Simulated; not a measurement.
**AlN (F-43m): V_N-V_Al, q = 0**

Aim: the structure, spin and electronic states of V_N-V_Al in AlN (F-43m) with charge 0. The model is a cell of 54 host atoms with 1 N and 1 Al taken out.

Main program and level: unnamed code; plane-wave PAW DFT, r2SCAN and PBEsol; relaxation and single points of a defect supercell.

## Step 1: The structure

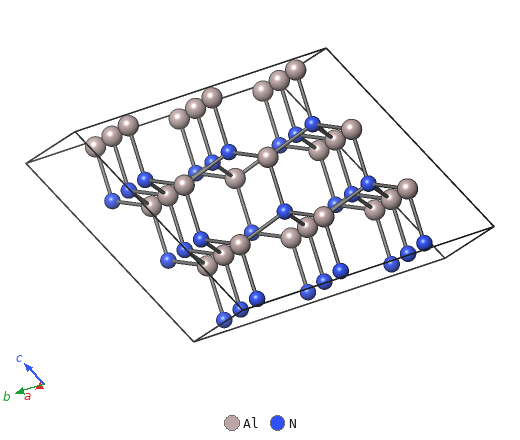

The starting structure, seen from a free direction (aluminium light grey, nitrogen blue).

The cell holds 52 atoms: 26 Al and 26 N. Its edges and angles: a = 9.270 Å, b = 9.270 Å, c = 9.270 Å, α = 60.0°, β = 60.0°, γ = 60.0°. It derives from AlN (space group F-43m). Nearest the centre at fractional (0.375, 0.375, 0.542): N12 at 2.38 Å, N24 at 2.38 Å, Al31 at 2.38 Å, Al43 at 2.38 Å, Al27 at 2.38 Å, N28 at 2.38 Å, N10 at 3.23 Å, N16 at 3.23 Å.

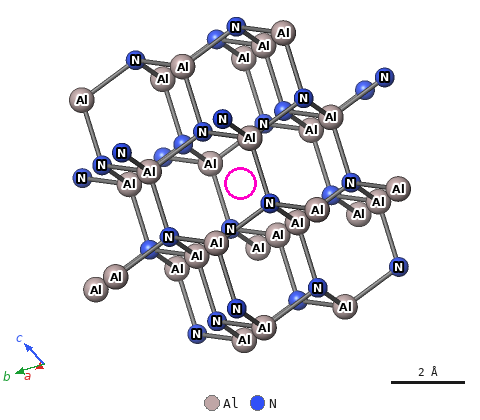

The atoms within 5 Å of the centre. A ring marks the centre wherever it is empty.

Structure file:

```xyz
52
Lattice="0.0000 6.5546 6.5546 6.5546 0.0000 6.5546 6.5546 6.5546 0.0000" Properties=species:S:1:pos:R:3 pbc="T T T"
Al    0.0000    0.0000    0.0000
N     1.0924    1.0924    1.0924
Al    2.1849    2.1849    0.0000
N     3.2773    3.2773    1.0924
Al    4.3698    4.3698    0.0000
N     5.4622    5.4622    1.0924
Al    2.1849    0.0000    2.1849
N     3.2773    1.0924    3.2773
Al    4.3698    2.1849    2.1849
N     5.4622    3.2773    3.2773
Al    6.5546    4.3698    2.1849
N     7.6471    5.4622    3.2773
Al    4.3698    0.0000    4.3698
N     5.4622    1.0924    5.4622
Al    6.5546    2.1849    4.3698
N     7.6471    3.2773    5.4622
Al    8.7395    4.3698    4.3698
N     9.8320    5.4622    5.4622
Al    0.0000    2.1849    2.1849
N     1.0924    3.2773    3.2773
Al    2.1849    4.3698    2.1849
N     3.2773    5.4622    3.2773
Al    4.3698    6.5546    2.1849
N     5.4622    7.6471    3.2773
Al    2.1849    2.1849    4.3698
N     3.2773    3.2773    5.4622
Al    4.3698    4.3698    4.3698
N     7.6471    7.6471    5.4622
Al    4.3698    2.1849    6.5546
N     5.4622    3.2773    7.6471
Al    6.5546    4.3698    6.5546
N     7.6471    5.4622    7.6471
Al    8.7395    6.5546    6.5546
N     9.8320    7.6471    7.6471
Al    0.0000    4.3698    4.3698
N     1.0924    5.4622    5.4622
Al    2.1849    6.5546    4.3698
N     3.2773    7.6471    5.4622
Al    4.3698    8.7395    4.3698
N     5.4622    9.8320    5.4622
Al    2.1849    4.3698    6.5546
N     3.2773    5.4622    7.6471
Al    4.3698    6.5546    6.5546
N     5.4622    7.6471    7.6471
Al    6.5546    8.7395    6.5546
N     7.6471    9.8320    7.6471
Al    4.3698    4.3698    8.7395
N     5.4622    5.4622    9.8320
Al    6.5546    6.5546    8.7395
N     7.6471    7.6471    9.8320
Al    8.7395    8.7395    8.7395
N     9.8320    9.8320    9.8320
```

Known beforehand: the electronic dielectric constant, 4.64, and the static one, 8.52, computed on the host (DFPT, PBEsol, on the r2SCAN cell), and a cell off the functional's own equilibrium shifts the ionic part.

The cell's shortest repeat is 9.3 Å.

## Step 2: Relaxation, r2SCAN

Each atom starts 0.05 Å or so off its site in a random direction: a symmetric start keeps its symmetry, and would miss off-centre moves and Jahn–Teller distortions. Forces are taken at one point at (¼, ¼, ¼).

q0.relax/input.yaml

```yaml
crystal:
  lattice:
    - [0.0, 6.55463774, 6.55463774]
    - [6.55463774, 0.0, 6.55463774]
    - [6.55463774, 6.55463774, 0.0]
  atoms:
    - { symbol: Al, position: [0.0, 0.0, 0.0] }
    - { symbol: "N", position: [0.08333333, 0.08333333, 0.08333333] }
    - { symbol: Al, position: [0.0, 0.0, 0.33333333] }
    - { symbol: "N", position: [0.08333333, 0.08333333, 0.41666667] }
    - { symbol: Al, position: [0.0, 0.0, 0.66666667] }
    - { symbol: "N", position: [0.08333333, 0.08333333, 0.75] }
    - { symbol: Al, position: [0.0, 0.33333333, 0.0] }
    - { symbol: "N", position: [0.08333333, 0.41666667, 0.08333333] }
    - { symbol: Al, position: [0.0, 0.33333333, 0.33333333] }
    - { symbol: "N", position: [0.08333333, 0.41666667, 0.41666667] }
    - { symbol: Al, position: [0.0, 0.33333333, 0.66666667] }
    - { symbol: "N", position: [0.08333333, 0.41666667, 0.75] }
    - { symbol: Al, position: [0.0, 0.66666667, 0.0] }
    - { symbol: "N", position: [0.08333333, 0.75, 0.08333333] }
    - { symbol: Al, position: [0.0, 0.66666667, 0.33333333] }
    - { symbol: "N", position: [0.08333333, 0.75, 0.41666667] }
    - { symbol: Al, position: [0.0, 0.66666667, 0.66666667] }
    - { symbol: "N", position: [0.08333333, 0.75, 0.75] }
    - { symbol: Al, position: [0.33333333, 0.0, 0.0] }
    - { symbol: "N", position: [0.41666667, 0.08333333, 0.08333333] }
    - { symbol: Al, position: [0.33333333, 0.0, 0.33333333] }
    - { symbol: "N", position: [0.41666667, 0.08333333, 0.41666667] }
    - { symbol: Al, position: [0.33333333, 0.0, 0.66666667] }
    - { symbol: "N", position: [0.41666667, 0.08333333, 0.75] }
    - { symbol: Al, position: [0.33333333, 0.33333333, 0.0] }
    - { symbol: "N", position: [0.41666667, 0.41666667, 0.08333333] }
    - { symbol: Al, position: [0.33333333, 0.33333333, 0.33333333] }
    - { symbol: "N", position: [0.41666667, 0.41666667, 0.75] }
    - { symbol: Al, position: [0.33333333, 0.66666667, 0.0] }
    - { symbol: "N", position: [0.41666667, 0.75, 0.08333333] }
    - { symbol: Al, position: [0.33333333, 0.66666667, 0.33333333] }
    - { symbol: "N", position: [0.41666667, 0.75, 0.41666667] }
    - { symbol: Al, position: [0.33333333, 0.66666667, 0.66666667] }
    - { symbol: "N", position: [0.41666667, 0.75, 0.75] }
    - { symbol: Al, position: [0.66666667, 0.0, 0.0] }
    - { symbol: "N", position: [0.75, 0.08333333, 0.08333333] }
    - { symbol: Al, position: [0.66666667, 0.0, 0.33333333] }
    - { symbol: "N", position: [0.75, 0.08333333, 0.41666667] }
    - { symbol: Al, position: [0.66666667, 0.0, 0.66666667] }
    - { symbol: "N", position: [0.75, 0.08333333, 0.75] }
    - { symbol: Al, position: [0.66666667, 0.33333333, 0.0] }
    - { symbol: "N", position: [0.75, 0.41666667, 0.08333333] }
    - { symbol: Al, position: [0.66666667, 0.33333333, 0.33333333] }
    - { symbol: "N", position: [0.75, 0.41666667, 0.41666667] }
    - { symbol: Al, position: [0.66666667, 0.33333333, 0.66666667] }
    - { symbol: "N", position: [0.75, 0.41666667, 0.75] }
    - { symbol: Al, position: [0.66666667, 0.66666667, 0.0] }
    - { symbol: "N", position: [0.75, 0.75, 0.08333333] }
    - { symbol: Al, position: [0.66666667, 0.66666667, 0.33333333] }
    - { symbol: "N", position: [0.75, 0.75, 0.41666667] }
    - { symbol: Al, position: [0.66666667, 0.66666667, 0.66666667] }
    - { symbol: "N", position: [0.75, 0.75, 0.75] }
  host:
    repeats: [3, 3, 3]
    atoms:
      - { symbol: Al, position: [0.0, 0.0, 0.0] }
      - { symbol: "N", position: [0.25, 0.25, 0.25] }
basis:
  ecutwfc: 500
  xc_grid: 2
hamiltonian:
  xc: r2scan
kpoints:
  mp_grid: { grid: [1, 1, 1], shift: [0.25, 0.25, 0.25] }
scf:
  occupations: { method: fixed }
  max_iter: 60
output:
  forces: true
  charged_corrections:
    epsilon: 4.64
    static_epsilon: 8.52
    defect_position: [0.375, 0.375, 0.541667]
relax:
  f_tol: 0.02
  max_steps: 80
  random_displacement: { amplitude: 0.05, seed: 3564 }
checkpoint:
  write: "../q0.relax.run"
  compress: false
  write_wavefunctions: true
  write_every: 100000
```

The run is started by

```
$ dft run input.yaml --threads 4 --pin off --max-ram 7536MiB --backend cpu --events-out ev --progress --plain --runs-dir out
```

Numbers of over 12 decimals in the logs are rounded to 6 here.

What it wrote:

```text
[... repeated set-up lines and file paths are left out, and long positions are rounded to six places ...]
Engine: dft, aarch64-unknown-linux-gnu
Pseudopotentials: kind: paw
Pseudopotential: Al, paw, valence charge 3, recommended cutoff 500 eV (meta_gga), Al.paw
Pseudopotential: N, paw, valence charge 5, recommended cutoff 500 eV (meta_gga), N.paw
Functional definition: r2SCAN
  parameter k0 = 0.174
  parameter k1 = 0.065
  parameter a1 = 4.9479
  exchange = r2scan_x(k0 = k0, k1 = k1, a1 = a1)
  correlation = r2scan_c
Crystal: 52 atoms, lattice volume = 563.217 Å³
Basis set: ecut = 500 eV, 14331 PW (Γ), exchange–correlation on 144×144×144 points (8 copies of the dense FFT grid, shifted against one another)
Bands: 156, of which v1, the nominal top of the filled ones, is band 104 counted from 1 (103 counted from 0)
Symmetry: 1 space group operations
k-points: 1
Non-local potential: Al, projectors of the file, l = 0: 2, l = 1: 2, l = 2: 1
Non-local potential: N, projectors of the file, l = 0: 2, l = 1: 2, l = 2: 1
PAW form: soft (Blöchl's): semilocal exchange-correlation on the pseudo side does not see the compensation charge
PAW frozen core: Al, regenerated for the run's functional (the file was generated under x = pbe(κ = 0.804, μ = 0.219515), c = pbe(β = 0.066725))
PAW frozen core: N, regenerated for the run's functional (the file was generated under x = pbe(κ = 0.804, μ = 0.219515), c = pbe(β = 0.066725))
PAW one-centre angular grid: Al, 302 points (default); XC on 160 Gauss nodes
PAW one-centre angular grid: N, 302 points (default); XC on 160 Gauss nodes
Initial density: superposition of atomic densities (neutral atoms: chi_scale 0, normalization atom), corrected by the library's trained network
Initial wavefunctions: pseudopotential atomic-orbital guess
Functional: x = r2scan, c = r2scan; τ floored in thin density (d = 2e-4 eV/Å³)
SCF iter   1: F=—  HF=-24125.169287 eV  |F-HF|=—  |Δ(HF+E_count)|=         —  Δρ=2.15e-2  dr2=4.27e0  dr2_τ=4.22e0  ethr=1.77e-3  ⟨swp⟩=5.0  Hψ=542  notcnv=0  defer=50
preconditioner: auto → Resta (q_TF=auto, 2.311 Å⁻¹)  ε∞=3.6  [insulator: Δε(μ)=0.112 eV  Ē_g=13.875 eV  n_scr=112 (ndim 8)  ℏωp=22.6 eV  f_vac=0.000  ε∞_Penn≈3.6]
SCF iter   2: F=—  HF=-24128.578355 eV  |F-HF|=—  |Δ(HF+E_count)|=    3.41e0  Δρ=3.93e-2  dr2=1.38e1  dr2_τ=9.63e-1  ethr=1.77e-3  ⟨swp⟩=2.0  Hψ=246  notcnv=0  defer=49  recentre
SCF iter   3: F=—  HF=-24126.927755 eV  |F-HF|=—  |Δ(HF+E_count)|=    1.65e0  Δρ=1.88e-2  dr2=3.19e0  dr2_τ=1.53e-1  ethr=1.77e-3  ⟨swp⟩=2.0  Hψ=193  notcnv=0  defer=50
SCF iter   4: F=—  HF=-24127.092982 eV  |F-HF|=—  |Δ(HF+E_count)|=   1.65e-1  Δρ=2.37e-2  dr2=5.29e0  dr2_τ=3.15e-1  ethr=1.53e-3  ⟨swp⟩=2.0  Hψ=171  notcnv=0  defer=50
SCF iter   5: F=—  HF=-24127.042229 eV  |F-HF|=—  |Δ(HF+E_count)|=   5.08e-2  Δρ=2.14e-2  dr2=4.33e0  dr2_τ=1.21e-1  ethr=1.53e-3  ⟨swp⟩=2.0  Hψ=119  notcnv=0  defer=46
SCF iter   6: F=—  HF=-24126.825811 eV  |F-HF|=—  |Δ(HF+E_count)|=   2.16e-1  Δρ=1.84e-2  dr2=3.18e0  dr2_τ=7.07e-2  ethr=1.53e-3  ⟨swp⟩=1.0  Hψ=110  notcnv=0  defer=46
SCF iter   7: F=—  HF=-24126.956604 eV  |F-HF|=—  |Δ(HF+E_count)|=   1.31e-1  Δρ=1.95e-2  dr2=3.62e0  dr2_τ=1.31e-1  ethr=1.53e-3  ⟨swp⟩=1.0  Hψ=164  notcnv=0  defer=46
SCF iter   8: F=—  HF=-24126.867227 eV  |F-HF|=—  |Δ(HF+E_count)|=   8.94e-2  Δρ=1.82e-2  dr2=3.14e0  dr2_τ=2.78e-2  ethr=1.53e-3  ⟨swp⟩=1.0  Hψ=110  notcnv=0  defer=46
SCF iter   9: F=—  HF=-24126.733669 eV  |F-HF|=—  |Δ(HF+E_count)|=   1.34e-1  Δρ=7.44e-3  dr2=5.38e-1  dr2_τ=3.77e-3  ethr=1.51e-3  ⟨swp⟩=1.0  Hψ=110  notcnv=0  defer=46
SCF iter  10: F=—  HF=-24126.758299 eV  |F-HF|=—  |Δ(HF+E_count)|=   2.46e-2  Δρ=1.58e-2  dr2=2.35e0  dr2_τ=8.08e-2  ethr=2.58e-4  ⟨swp⟩=1.0  Hψ=110  notcnv=0  defer=46  recentre
SCF iter  11: F=—  HF=-24126.733184 eV  |F-HF|=—  |Δ(HF+E_count)|=   2.51e-2  Δρ=7.37e-3  dr2=5.09e-1  dr2_τ=1.45e-2  ethr=2.58e-4  ⟨swp⟩=1.0  Hψ=110  notcnv=0  defer=46
SCF iter  12: F=—  HF=-24126.738512 eV  |F-HF|=—  |Δ(HF+E_count)|=   5.33e-3  Δρ=1.03e-2  dr2=9.97e-1  dr2_τ=3.01e-2  ethr=2.45e-4  ⟨swp⟩=1.0  Hψ=164  notcnv=0  defer=46
SCF iter  13: F=—  HF=-24126.737115 eV  |F-HF|=—  |Δ(HF+E_count)|=   1.40e-3  Δρ=9.96e-3  dr2=9.51e-1  dr2_τ=2.86e-2  ethr=2.45e-4  ⟨swp⟩=1.0  Hψ=110  notcnv=0  defer=46
SCF iter  14: F=—  HF=-24126.742468 eV  |F-HF|=—  |Δ(HF+E_count)|=   5.35e-3  Δρ=1.31e-2  dr2=1.62e0  dr2_τ=5.14e-2  ethr=2.45e-4  ⟨swp⟩=1.0  Hψ=110  notcnv=0  defer=46
SCF iter  15: F=—  HF=-24126.729461 eV  |F-HF|=—  |Δ(HF+E_count)|=   1.30e-2  Δρ=2.68e-3  dr2=6.40e-2  dr2_τ=3.11e-3  ethr=2.45e-4  ⟨swp⟩=1.0  Hψ=110  notcnv=0  defer=46
SCF iter  16: F=—  HF=-24126.730863 eV  |F-HF|=—  |Δ(HF+E_count)|=   1.40e-3  Δρ=5.18e-3  dr2=2.56e-1  dr2_τ=1.06e-2  ethr=3.08e-5  ⟨swp⟩=1.0  Hψ=110  notcnv=0  defer=46  recentre
SCF iter  17: F=—  HF=-24126.729677 eV  |F-HF|=—  |Δ(HF+E_count)|=   1.19e-3  Δρ=1.43e-3  dr2=1.78e-2  dr2_τ=3.07e-4  ethr=3.08e-5  ⟨swp⟩=1.0  Hψ=110  notcnv=0  defer=46
SCF iter  18: F=—  HF=-24126.729798 eV  |F-HF|=—  |Δ(HF+E_count)|=   1.21e-4  Δρ=2.48e-3  dr2=5.69e-2  dr2_τ=1.67e-3  ethr=8.54e-6  ⟨swp⟩=1.0  Hψ=110  notcnv=0  defer=46  recentre
[...]
relax step   5: F+E_penalty+E_count = -24128.99270555 eV  Δ(F+E_penalty+E_count) = -2.881e-2 eV  max|allowed force component| = 1.520e-1 eV/Å  Δτ_max = 0.0353 Å  (11 SCF iters, dr2 threshold 5.08e-6 eV, accepted)
relax step   6: F+E_penalty+E_count = -24129.01804808 eV  Δ(F+E_penalty+E_count) = -2.534e-2 eV  max|allowed force component| = 7.134e-2 eV/Å  Δτ_max = 0.0697 Å  (12 SCF iters, dr2 threshold 6.56e-6 eV, accepted)
relax step   7: F+E_penalty+E_count = -24129.00451093 eV  Δ(F+E_penalty+E_count) = +1.354e-2 eV  max|allowed force component| = 2.834e-1 eV/Å  Δτ_max = 0.0529 Å  (13 SCF iters, dr2 threshold 1.12e-6 eV, rejected (line search))
relax step   8: F+E_penalty+E_count = -24129.02577532 eV  Δ(F+E_penalty+E_count) = -7.727e-3 eV  max|allowed force component| = 4.694e-2 eV/Å  Δτ_max = 0.0253 Å  (10 SCF iters, accepted)
relax step   9: F+E_penalty+E_count = -24129.04681522 eV  Δ(F+E_penalty+E_count) = -2.104e-2 eV  max|allowed force component| = 1.609e-1 eV/Å  Δτ_max = 0.0968 Å  (9 SCF iters, dr2 threshold 4.86e-7 eV, accepted)
relax step  10: F+E_penalty+E_count = -24128.82399341 eV  Δ(F+E_penalty+E_count) = +2.228e-1 eV  max|allowed force component| = 7.268e-1 eV/Å  Δτ_max = 0.1473 Å  (6 SCF iters, dr2 threshold 1.12e-5 eV, rejected (line search))
relax step  11: F+E_penalty+E_count = -24129.05190942 eV  Δ(F+E_penalty+E_count) = -5.094e-3 eV  max|allowed force component| = 2.028e-1 eV/Å  Δτ_max = 0.0408 Å  (9 SCF iters, accepted)
relax step  12: F+E_penalty+E_count = -24129.04585795 eV  Δ(F+E_penalty+E_count) = +6.051e-3 eV  max|allowed force component| = 2.464e-1 eV/Å  Δτ_max = 0.0421 Å  (5 SCF iters, dr2 threshold 4.11e-5 eV, rejected (line search))
relax step  13: F+E_penalty+E_count = -24129.06311975 eV  Δ(F+E_penalty+E_count) = -1.121e-2 eV  max|allowed force component| = 2.391e-2 eV/Å  Δτ_max = 0.0150 Å  (8 SCF iters, accepted)
[...]
relax step  14: F+E_penalty+E_count = -24129.06354689 eV  Δ(F+E_penalty+E_count) = -4.271e-4 eV  max|allowed force component| = 1.491e-2 eV/Å  Δτ_max = 0.0065 Å  (6 SCF iters, accepted)
NSCF: frozen V_eff on 1 k-points
the band table was solved once a step of the walk had ended and its energy, with any forces and stress, was formed, with the checks that follow a solve (925 applications of the Hamiltonian). They found nothing against the state; [...]
iter 1 solved again at ethr=3.05e-11 eV; its pass at ethr=3.10e-3 eV (dr2=6.33e-8 eV) is discarded
SCF iter   1: F=—  HF=-24129.063547 eV  |F-HF|=—  |Δ(HF+E_count)|=         —  Δρ=3.35e-6  dr2=6.34e-8  dr2_τ=5.56e-9  ethr=3.05e-11  ⟨swp⟩=1.0  Hψ=435  notcnv=0
SCF iter   2: F=-24129.063547 eV  HF=-24129.063547 eV  |F-HF|=1.82e-8  |Δ(HF+E_count)|=   1.70e-8  Δρ=1.85e-6  dr2=2.03e-8  dr2_τ=1.02e-9  ethr=3.05e-11  ⟨swp⟩=4.0  Hψ=368  notcnv=0
SCF 15 converged in 2 iterations: F = -24129.063547 eV  dr2 = 2.03e-8
NSCF: frozen V_eff on 1 k-points
the band table was solved once a step of the walk had ended and its energy, with any forces and stress, was formed, with the checks that follow a solve (639 applications of the Hamiltonian). They found nothing against the state; [...]
SCF converged after 2 iterations
Free energy (F): -24129.063547 eV
Harris-Foulkes:  -24129.063547 eV  (|F-HF|=1.82e-8)
Internal energy: -24129.063547 eV  (E = F + TS)
E sigma→0 (E₀):  -24129.063547 eV
Fermi energy:    8.006157 eV
--- Per-component energies (eV) ---
  E_band       = 217.238162
  E_kinetic    = 4179.678430
  E_local      = -6425.302290  (includes V_loc(G=0)·N_el)
  E_nonlocal   = 1415.382102
  E_hartree    = 2294.531382
  E_xc         = -2567.369305
  E_vxc        = -3094.471315  (∫ρ·V_xc dr)
  E_paw        = -15666.220663  (= ΣΔE_a)
  E_vpaw       = -613.792299  (= ΣTr[D̂ρ^β])
  E_aug_tail   = 0.000436  (compensation charges beyond the density's cutoff)
  E_vtau       = 166.680067  (kinetic-family band-sum trace: ∫τ·v_τ [+ j·A + Jᵃ·Aᵃ] dr)
  E_ewald      = -7357.432151
  E_core_change = -2.331488  (= ΣΔE_core)
  E_smearing   = -0.000000  (= −TS)
  E_closure    = -0.000000  (closes the sum)
  Σ components = -24129.063547   (vs F -24129.063547, Δ=0.00e0)
--- Forces (eV/Å), atoms counted from 1 ---
  atom   1  Al    -0.00295339     0.00051248     0.00246599
  atom   2  N      0.00258126     0.00207811    -0.00056714
  [... 7 atoms left out ...]
  atom  10  N      0.00248149     0.00102351    -0.00580948
  atom  11  Al    -0.00628290     0.00178248     0.00753079
  atom  12  N      0.00370624     0.00189836    -0.01310814
  [... 9 atoms left out ...]
  atom  22  N     -0.00281327    -0.00226455    -0.00012629
  atom  23  Al    -0.00079634    -0.00113639    -0.00033704
  atom  24  N     -0.00648940    -0.00225773    -0.00527574
  [... 2 atoms left out ...]
  atom  27  Al     0.00846498     0.00935284     0.00351322
  atom  28  N     -0.00281391    -0.00204744    -0.01194795
  [... 2 atoms left out ...]
  atom  31  Al    -0.01541579     0.00310741    -0.00183123
  [... 11 atoms left out ...]
  atom  43  Al     0.00783656     0.00031495    -0.00775278
  [... 9 atoms left out ...]
  max |Σ_I F_I| component: 7.81e-2 eV/Å
--- Band table (eV) ---
  k-point 0: bands = ["-9.4846", "-8.8174", "-8.5780", "-8.4136", [... 148 left out ...] "17.5091", "17.5981", "17.6154", "17.9304"]
--- Relaxed structure (14 steps of the walk, 11 accepted, 0 SCFs on fresh bases) ---
  F+E_penalty+E_count = -24129.06354689 eV   max|allowed force component| = 1.491e-2 eV/Å
  atoms:
    - { symbol: Al, position: [0.001286, 6.503054540307176e-5, -0.001136] }
    - { symbol: N, position: [0.083374, 0.082296, 0.086054] }
    [... 7 atoms left out ...]
    - { symbol: N, position: [0.083253, 0.416758, 0.418143] }
    - { symbol: Al, position: [0.001595, 0.332747, 0.673429] }
    - { symbol: N, position: [0.064655, 0.424064, 0.755230] }
    [... 9 atoms left out ...]
    - { symbol: N, position: [0.417976, 0.082005, 0.418302] }
    - { symbol: Al, position: [0.333957, 0.000403, 0.673532] }
    - { symbol: N, position: [0.425094, 0.063359, 0.755616] }
    [... 2 atoms left out ...]
    - { symbol: Al, position: [0.318616, 0.317365, 0.321084] }
    - { symbol: N, position: [0.426177, 0.424997, 0.755084] }
    [... 2 atoms left out ...]
    - { symbol: Al, position: [0.318730, 0.708227, 0.322265] }
    [... 11 atoms left out ...]
    - { symbol: Al, position: [0.709481, 0.317661, 0.321927] }
    [... 9 atoms left out ...]
```

It took 2.3 min on 4 threads of Arm Neoverse V1, shared host; peak memory 1.1 GiB; 8.7 min of CPU time.

(Part 1 of 2 ends here.)

[Logs are printed without paths, hosts, clocks, repeated set-up lines and the standing remarks that a program may print on its own settings, such as how far it seeks lower states.]

[Hosts, paths, dates, database ids (printed as entryN), source tags and the programs' standing remarks are cut or masked in the printed files.]

[A defect's name tells the site on which it was built; relaxed atoms can leave that site.]

[For some hosts the program warned that the k-mesh of the response run may be too coarse for force constants and the static dielectric constant; such warnings are not shown here.]
